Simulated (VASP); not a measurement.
## Efg calculation, with input and output: Si7CO16 (part 1 of 3)

Si7CO16 (defect cell, 24 atoms in the cell), computed with Kohn-Sham DFT of a periodic cell, PBE, VASP PAW PBE potentials, recommended, no spin polarisation (VASP 6.6.1).

The structure derives from an entry of the Crystallography Open Database. It belongs to a series of runs on one base structure; here: C on a Si site, charge +0, host positions.

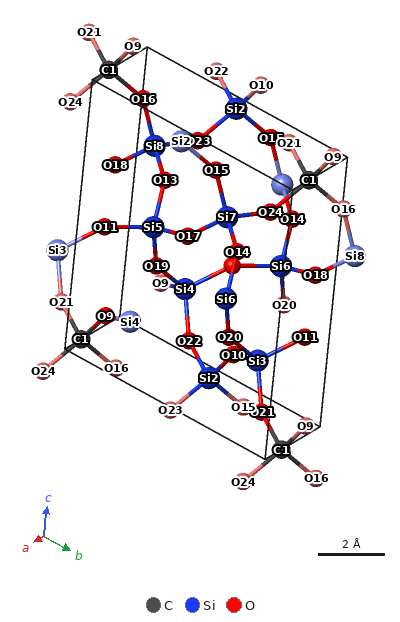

The structure (ball-and-stick view of the reduced cell, seen slightly off an axis; neighbours outside the cell are drawn fainter; atoms are numbered from 1 in the order of the input). An atom can appear more than once, as a periodic image. Near neighbours in the periodic cell (some may lie outside the picture): C has 4 O at 1.60 to 1.61 Å; Si has 4 O at 1.60 to 1.61 Å; O has 1 C at 1.60 to 1.61 Å and 1 Si at 1.60 to 1.61 Å; O has 2 Si at 1.60 to 1.61 Å.

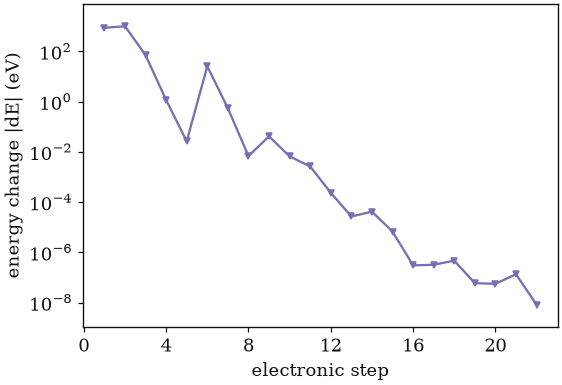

Convergence of the self-consistent field: energy change |dE| against the electronic step. It takes 22 electronic steps. The density is held fixed in the first few steps, and dE rises again when its update begins.

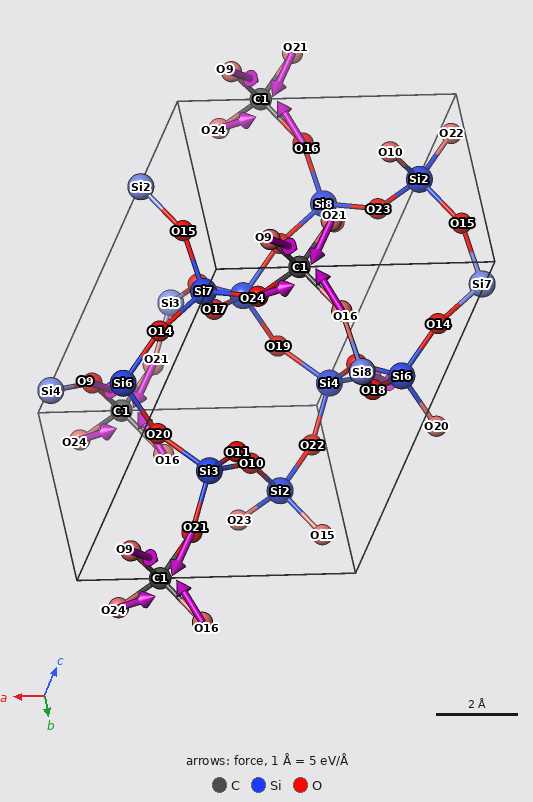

Forces on the atoms as pink arrows (ball-and-stick view of the reduced cell, seen at an oblique angle; neighbours outside the cell are drawn fainter; atoms are numbered from 1 in the order of the input); the smallest are left out. The largest act on O16, O21 (6.36 eV/Å); O9, O24 (6.04 eV/Å). The geometry is not a stationary point of this energy.

These pictures come from the run below.

**INCAR**
```
PREC     = Accurate       # precision mode
ENCUT    = 520            # plane-wave cutoff, eV
EDIFF    = 1E-8           # SCF threshold, eV
ISMEAR   = -1             # smearing method
SIGMA    = 0.01           # smearing width, eV
LREAL    = Auto         
LASPH    = T              # aspherical terms in the spheres
NELM     = 100            # most SCF steps
ALGO     = Fast           # electronic algorithm
ISIF     = 2              # what is computed and relaxed
LWAVE    = F              # write WAVECAR
LCHARG   = F              # write CHGCAR
GGA      = PE             # functional
LEFG     = T            
NBANDS   = 82             # bands
```

**KPOINTS**
```
Automatic mesh
0
Gamma
  3 3 3
```

**POSCAR**
```
Si7CO16
1.0
    0.0000000000      4.9820000000      6.9630000000
    4.9820000000      0.0000000000      6.9630000000
    4.9820000000      4.9820000000      0.0000000000
C Si O
1 7 16
Direct
    0.0000000000      0.0000000000      0.2989700000
    0.5000000000      0.5000000000      0.7989700000
    0.4239700000      0.8260300000      0.3750000000
    0.9239700000      0.3260300000      0.8750000000
    0.2500000000      0.2500000000      0.4510300000
    0.7500000000      0.7500000000      0.9510300000
    0.0760300000      0.6739700000      0.1250000000
    0.5760300000      0.1739700000      0.6250000000
    0.0208550000      0.1572750000      0.0826150000
    0.5208550000      0.6572750000      0.5826150000
    0.3857450000      0.0423850000      0.3541450000
    0.8857450000      0.5423850000      0.8541450000
    0.4072750000      0.2708550000      0.4892550000
    0.9072750000      0.7708550000      0.9892550000
    0.2923850000      0.6357450000      0.9677250000
    0.7923850000      0.1357450000      0.4677250000
    0.1142550000      0.4576150000      0.2822750000
    0.6142550000      0.9576150000      0.7822750000
    0.0927250000      0.2291450000      0.6673850000
    0.5927250000      0.7291450000      0.1673850000
    0.2076150000      0.8642550000      0.3958550000
    0.7076150000      0.3642550000      0.8958550000
    0.4791450000      0.3427250000      0.7607450000
    0.9791450000      0.8427250000      0.2607450000
```

Command:
```bash
cat potpaw_PBE.64/C/POTCAR potpaw_PBE.64/Si/POTCAR potpaw_PBE.64/O/POTCAR > POTCAR
mpirun -np 1 vasp_std > vasp.out
```

**OSZICAR**
```
N       E                     dE             d eps       ncg     rms          rms(c)
DAV:   1     0.872251658876E+03    0.87225E+03   -0.66273E+04  1656   0.142E+03
DAV:   2    -0.136615126355E+03   -0.10089E+04   -0.98485E+03  2068   0.335E+02
DAV:   3    -0.207970745102E+03   -0.71356E+02   -0.70988E+02  1952   0.963E+01
DAV:   4    -0.209135261448E+03   -0.11645E+01   -0.11610E+01  2024   0.131E+01
DAV:   5    -0.209161717762E+03   -0.26456E-01   -0.26424E-01  1968   0.188E+00    0.407E+01
RMM:   6    -0.183417640007E+03    0.25744E+02   -0.95309E+01  1843   0.311E+01    0.180E+01
RMM:   7    -0.183963047944E+03   -0.54541E+00   -0.11299E+01  1952   0.983E+00    0.802E+00
RMM:   8    -0.183956185623E+03    0.68623E-02   -0.10231E+00  1958   0.393E+00    0.209E+00
RMM:   9    -0.183997729513E+03   -0.41544E-01   -0.29658E-01  1966   0.213E+00    0.789E-01
RMM:  10    -0.184004359997E+03   -0.66305E-02   -0.84198E-02  2205   0.760E-01    0.531E-01
RMM:  11    -0.184006985165E+03   -0.26252E-02   -0.77946E-03  1974   0.372E-01    0.994E-02
RMM:  12    -0.184007222101E+03   -0.23694E-03   -0.16877E-03  1991   0.148E-01    0.662E-02
RMM:  13    -0.184007248895E+03   -0.26794E-04   -0.15273E-03  1990   0.127E-01    0.539E-02
RMM:  14    -0.184007207141E+03    0.41754E-04   -0.19396E-04  1971   0.491E-02    0.166E-02
RMM:  15    -0.184007213899E+03   -0.67582E-05   -0.95020E-05  1987   0.332E-02    0.842E-03
RMM:  16    -0.184007213596E+03    0.30359E-06   -0.26537E-05  1970   0.171E-02    0.821E-03
RMM:  17    -0.184007213914E+03   -0.31865E-06   -0.54083E-06  2163   0.639E-03    0.568E-03
RMM:  18    -0.184007213445E+03    0.46969E-06   -0.52653E-06  1957   0.764E-03    0.367E-03
RMM:  19    -0.184007213504E+03   -0.59164E-07   -0.43095E-07  1991   0.228E-03    0.304E-03
RMM:  20    -0.184007213448E+03    0.56036E-07   -0.62675E-08  1739   0.852E-04    0.255E-03
RMM:  21    -0.184007213313E+03    0.13446E-06   -0.53200E-07  1922   0.238E-03    0.134E-03
RMM:  22    -0.184007213322E+03   -0.83055E-08   -0.26664E-08  1294   0.596E-04
   1 F= -.18400721E+03 E0= -.18400721E+03  d E =-.112947E-13
```

**Parts of OUTCAR**
```
PREC = Accurate
   ENCUT = 520
   EDIFF = 1E-8
   ISMEAR = -1
   LREAL = Auto
   LASPH = T
   NELM = 100
   ISIF = 2
   GGA = PE

 ion  position               nearest neighbor table
   1  0.000  0.000  0.299-  24 1.60   9 1.60  21 1.61  16 1.61
   2  0.500  0.500  0.799-  23 1.60  10 1.60  22 1.61  15 1.61   3 3.08   4 3.08   7 3.08   8 3.08

   3  0.424  0.826  0.375-  11 1.60  21 1.60  20 1.61  10 1.61   5 3.08   6 3.08   2 3.08
   4  0.924  0.326  0.875-  12 1.60  22 1.60  19 1.61   9 1.61   5 3.08   6 3.08   2 3.08
   5  0.250  0.250  0.451-  13 1.60  19 1.60  11 1.61  17 1.61   3 3.08   4 3.08   7 3.08   8 3.08

   6  0.750  0.750  0.951-  14 1.60  20 1.60  12 1.61  18 1.61   3 3.08   4 3.08   7 3.08   8 3.08

   7  0.076  0.674  0.125-  15 1.60  17 1.60  14 1.61  24 1.61   5 3.08   6 3.08   2 3.08
   8  0.576  0.174  0.625-  16 1.60  18 1.60  13 1.61  23 1.61   5 3.08   6 3.08   2 3.08
   9  0.021  0.157  0.083-   1 1.60   4 1.61
  10  0.521  0.657  0.583-   2 1.60   3 1.61
  11  0.386  0.042  0.354-   3 1.60   5 1.61
  12  0.886  0.542  0.854-   4 1.60   6 1.61
  13  0.407  0.271  0.489-   5 1.60   8 1.61
  14  0.907  0.771  0.989-   6 1.60   7 1.61
  15  0.292  0.636  0.968-   7 1.60   2 1.61
  16  0.792  0.136  0.468-   8 1.60   1 1.61
  17  0.114  0.458  0.282-   7 1.60   5 1.61
  18  0.614  0.958  0.782-   8 1.60   6 1.61
  19  0.093  0.229  0.667-   5 1.60   4 1.61
  20  0.593  0.729  0.167-   6 1.60   3 1.61
  21  0.208  0.864  0.396-   3 1.60   1 1.61
  22  0.708  0.364  0.896-   4 1.60   2 1.61
  23  0.479  0.343  0.761-   2 1.60   8 1.61
  24  0.979  0.843  0.261-   1 1.60   7 1.61

  LATTYP: Found a body centered tetragonal cell.
 ALAT       =     7.0456119677
 C/A-ratio  =     1.9765493847

  Lattice vectors:

 A1 = (  -4.9820000000,   0.0000000000,   6.9630000000)
 A2 = (   4.9820000000,   0.0000000000,   6.9630000000)
 A3 = (   0.0000000000,   4.9820000000,  -6.9630000000)

Analysis of symmetry for initial positions (statically):
=====================================================================
 Subroutine PRICEL returns:
 Original cell was already a primitive cell.

 Routine SETGRP: Setting up the symmetry group for a
 body centered tetragonal supercell.

 Subroutine GETGRP returns: Found  2 space group operations
 (whereof  2 operations were pure point group operations)
 out of a pool of 16 trial point group operations.

The static configuration has the point symmetry C_2 .

Analysis of symmetry for dynamics (positions and initial velocities):
=====================================================================
 Subroutine PRICEL returns:
 Original cell was already a primitive cell.

 Routine SETGRP: Setting up the symmetry group for a
 body centered tetragonal supercell.

 Subroutine GETGRP returns: Found  2 space group operations
 (whereof  2 operations were pure point group operations)
 out of a pool of 16 trial point group operations.

The dynamic configuration has the point symmetry C_2 .

 Subroutine INISYM returns: Found  2 space group operations
 (whereof  2 operations are pure point group operations),
 and found     1 'primitive' translations

----------------------------------------------------------------------------------------

                                     Primitive cell

  volume of cell :     345.6478

  direct lattice vectors                    reciprocal lattice vectors
     0.000000000  4.982000000  6.963000000    -0.100361301  0.100361301  0.071808129
     4.982000000  0.000000000  6.963000000     0.100361301 -0.100361301  0.071808129
     4.982000000  4.982000000  0.000000000     0.100361301  0.100361301 -0.071808129

  length of vectors
     8.561757588  8.561757588  7.045611968     0.159063474  0.159063474  0.159063474

  position of ions in fractional coordinates (direct lattice)
     0.000000000  0.000000000  0.298970000
     0.500000000  0.500000000  0.798970000
     0.423970000  0.826030000  0.375000000
     0.923970000  0.326030000  0.875000000
     0.250000000  0.250000000  0.451030000
     0.750000000  0.750000000  0.951030000
     0.076030000  0.673970000  0.125000000
     0.576030000  0.173970000  0.625000000
     0.020855000  0.157275000  0.082615000
     0.520855000  0.657275000  0.582615000
     0.385745000  0.042385000  0.354145000
     0.885745000  0.542385000  0.854145000
     0.407275000  0.270855000  0.489255000
     0.907275000  0.770855000  0.989255000
     0.292385000  0.635745000  0.967725000
     0.792385000  0.135745000  0.467725000
     0.114255000  0.457615000  0.282275000
     0.614255000  0.957615000  0.782275000
     0.092725000  0.229145000  0.667385000
     0.592725000  0.729145000  0.167385000
     0.207615000  0.864255000  0.395855000
     0.707615000  0.364255000  0.895855000
     0.479145000  0.342725000  0.760745000
     0.979145000  0.842725000  0.260745000

  ion indices of the primitive-cell ions
   primitive index   ion index
                 1           1
                 2           2
                 3           3
                 4           4
                 5           5
                 6           6
                 7           7
                 8           8
                 9           9
                10          10
                11          11
                12          12
                13          13
                14          14
                15          15
                16          16
                17          17
                18          18
                19          19
                20          20
                21          21
                22          22
                23          23
                24          24

----------------------------------------------------------------------------------------

 KPOINTS: Automatic mesh

Automatic generation of k-mesh.
 Grid dimensions read from file:
 generate k-points for:    3    3    3

 Generating k-lattice:

  Cartesian coordinates                     Fractional coordinates (reciprocal lattice)
    -0.033453767  0.033453767  0.023936043     0.333333333  0.000000000  0.000000000
     0.033453767 -0.033453767  0.023936043     0.000000000  0.333333333  0.000000000
     0.033453767  0.033453767 -0.023936043     0.000000000  0.000000000  0.333333333

  Length of vectors
     0.053021158  0.053021158  0.053021158

  Shift w.r.t. Gamma in fractional coordinates (k-lattice)
     0.000000000  0.000000000  0.000000000

 Subroutine IBZKPT returns following result:
 ===========================================

 Found     10 irreducible k-points:

 Following reciprocal coordinates:
            Coordinates               Weight
  0.000000  0.000000  0.000000      1.000000
  0.333333  0.000000  0.000000      2.000000
  0.000000  0.000000 -0.333333      4.000000
  0.000000  0.333333  0.000000      2.000000
  0.333333  0.333333  0.000000      2.000000
 -0.333333  0.333333  0.000000      2.000000
  0.333333  0.333333 -0.333333      2.000000
  0.333333  0.000000  0.333333      4.000000
 -0.333333  0.000000  0.333333      4.000000
  0.000000 -0.333333  0.333333      4.000000
```

Timing: the VASP run behind this (24 atoms in its input) took 7.7 min of wall time on one MPI rank of AMD EPYC 9R45 (Zen 5). The machine was shared, so the time is rough.
